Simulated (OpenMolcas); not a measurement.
# CHFO (formyl fluoride) at r2SCAN50/cc-pVTZ

What is the vertical electron affinity of CHFO (formyl fluoride) at r2SCAN50/cc-pVTZ? 

Program for the calculation: OpenMolcas 26.06.

**Measured values to compare with.**

From NIST CCCBDB, for the gas: dipole moment 2.02 D.

The results are compared with them further down.

## 1. The system as given

CHFO: 4 atoms, total charge 0, spin state singlet. SMILES: `O=CF`. Geometry: relaxed at PBE0-D4/def2-TZVP.

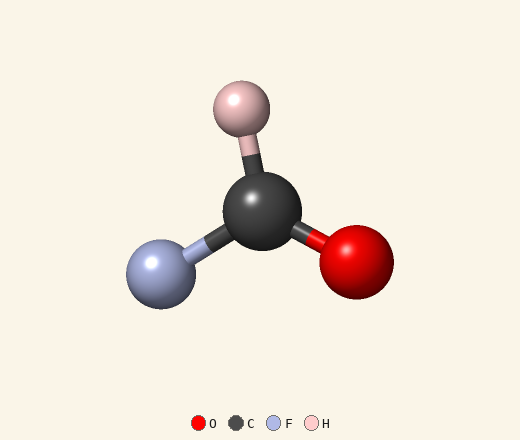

Viewed from a chosen angle; oxygen red, carbon dark grey, fluorine light blue, hydrogen pink.

## 2. Energy and forces at r2SCAN50/cc-pVTZ

Input file geom.xyz:

```xyz
4

O     -0.889340     0.201180     0.827740
C     -0.046400     0.067520     0.021620
F      0.585200    -1.091810    -0.181820
H      0.350540     0.823120    -0.667550
```

Input file job.input:

```
* CHFO Kohn-Sham DFT

&GATEWAY
  BasLib = $CurrDir
  Coord = geom.xyz
  Basis = cc-pVTZ
  Group = NoSym

&SEWARD

&SCF
  KSDFT = HYB_MGGA_XC_R2SCAN50
  PrOrbitals = 1 1

&ALASKA
```

The basis set cc-pVTZ is read from a file made from the Basis Set Exchange's data (not shown).

Run with:

```sh
$ export MOLCAS_MEM=1860
$ pymolcas job.input > job.log
```

Output:

```text
--- Start Module: gateway ---
[...]
--- Stop Module: gateway /rc=_RC_ALL_IS_WELL_ ---
[...]
      Basis functions          104
[...]
--- Start Module: scf ---
[...]
       Convergence after  12 Iterations
[...]
::    Total KS-DFT energy                            -213.6895103635
[...]
      Total spin, S                                     0.0000000000
[...]
      Total electronic charge=   24.000000
      Total            charge=   -0.000000
[...]
      Dipole Moment (debye):
      Origin of the operator (angstrom)=   -0.0690   -0.3309    0.1952
                   X=  1.1404E+00               Y=  1.0964E+00               Z= -1.5737E+00           Total=  2.2314E+00
      Quadrupole Moment (debye*angstrom):
[...]
--- Stop Module: scf /rc=_RC_ALL_IS_WELL_ ---
[...]
--- Start Module: alaska ---
[...]
 *              Molecular gradients               *
 **************************************************
  Irreducible representation: a
 ------------------------------------------------------------------------------------------
                              X                       Y                       Z
 ------------------------------------------------------------------------------------------
  O1               -2.00243073253059E-02    4.09978151632773E-03    1.87997014911279E-02
  C2                7.19264591301538E-03    6.39989400318175E-03   -9.72947287783033E-03
  F3                9.61972862854932E-03   -1.61017034559539E-02   -3.68708403748963E-03
  H4                3.21193278370291E-03    5.60202793645592E-03   -5.38314457574796E-03
 ------------------------------------------------------------------------------------------
--- Stop Module: alaska /rc=_RC_ALL_IS_WELL_ ---
[...]
```

Wall time 19 s (1 thread of Arm Neoverse V1, shared host); peak memory 0.59 GiB.

## 3. The doublet anion, same level

geom.xyz is that of step 2.

Input file job.inp:

```
&gateway
  baslib
  $CurrDir
  coord
  geom.xyz
  basis
  cc-pVTZ
  group
  NoSym

&seward

&scf
  uhf
  charge
  -1
  spin
  2
  ksdft
  HYB_MGGA_XC_R2SCAN50
  prorbitals
  1 1

&alaska
```

The basis set cc-pVTZ is read from a file made from the Basis Set Exchange's data (not shown).

Run with:

```sh
$ export MOLCAS_MEM=1860
$ pymolcas job.inp > job.log
```

Output:

```text
--- Start Module: gateway ---
[...]
--- Stop Module: gateway /rc=_RC_ALL_IS_WELL_ ---
[...]
      Basis functions          104
[...]
--- Start Module: scf ---
[...]
       Convergence after  16 Iterations
[...]
::    Total KS-DFT energy                            -213.6235165226
[...]
      Total spin, S                                     0.5045321639
[...]
      Total electronic charge=   25.000000
      Total            charge=   -1.000000
[...]
      Dipole Moment (debye):
      Origin of the operator (angstrom)=   -0.0690   -0.3309    0.1952
                   X=  1.4700E+00               Y= -9.5298E-01               Z= -1.1335E+00           Total=  2.0866E+00
      Center of Charge (angstrom)
[...]
--- Stop Module: scf /rc=_RC_ALL_IS_WELL_ ---
[...]
--- Start Module: alaska ---
[...]
 *              Molecular gradients               *
 **************************************************
  Irreducible representation: a
 ------------------------------------------------------------------------------------------
                              X                       Y                       Z
 ------------------------------------------------------------------------------------------
  O1                1.35284219650980E-01   -1.39269713088517E-02   -1.32220223174853E-01
  C2               -8.61685723832188E-02   -6.48600801342849E-02    1.12100520182158E-01
  F3               -4.30628348144904E-02    8.63803154287393E-02    1.10962794829610E-02
  H4               -6.05281245325751E-03   -7.59326398556581E-03    9.02342350973240E-03
 ------------------------------------------------------------------------------------------
--- Stop Module: alaska /rc=_RC_ALL_IS_WELL_ ---
[...]
```

Wall time 29 s (1 thread of Arm Neoverse V1, shared host); peak memory 0.59 GiB.

## 4. What came out

At r2SCAN50/cc-pVTZ:

| quantity | value |
| --- | --- |
| singlet CHFO: total energy | -213.68951 Eh |
| singlet CHFO: dipole moment | 2.23 D |
| singlet CHFO: HOMO energy | -11.40 eV |
| singlet CHFO: LUMO energy | 0.47 eV |
| singlet CHFO: HOMO–LUMO gap | 11.87 eV |
| singlet CHFO: largest force on an atom | 1.428 eV/Å |
| doublet anion: total energy | -213.62352 Eh |
| doublet anion: HOMO energy (highest over α and β) | 3.18 eV |
| doublet anion: LUMO energy (lowest over α and β) | 8.75 eV |
| doublet anion: ⟨S²⟩ | 0.759 |
| vertical electron affinity (to the doublet anion) | -1.796 eV |

This program's gradients are faulty for this kind of reference, so any forces in the log (doublet anion) can't be trusted; the energy can. The anion lies 1.80 eV (173 kJ/mol) above the neutral: the electron isn't bound at this level, and such a value depends on the basis. Without diffuse functions anions come out too high. The largest force (singlet CHFO) is 1.43 eV/Å: the shape isn't a stationary point for this species at this level. Mulliken charges (singlet CHFO) run from -0.26 on O1 to +0.36 on C2. At r2SCAN50/cc-pVTZ: Experiment gives 2.02 D for the dipole moment (NIST CCCBDB), so the computed value is 0.21 D (10 %) too high. The HOMO (doublet anion) lies at positive energy, 3.18 eV; only total energies tell whether the electron is bound.
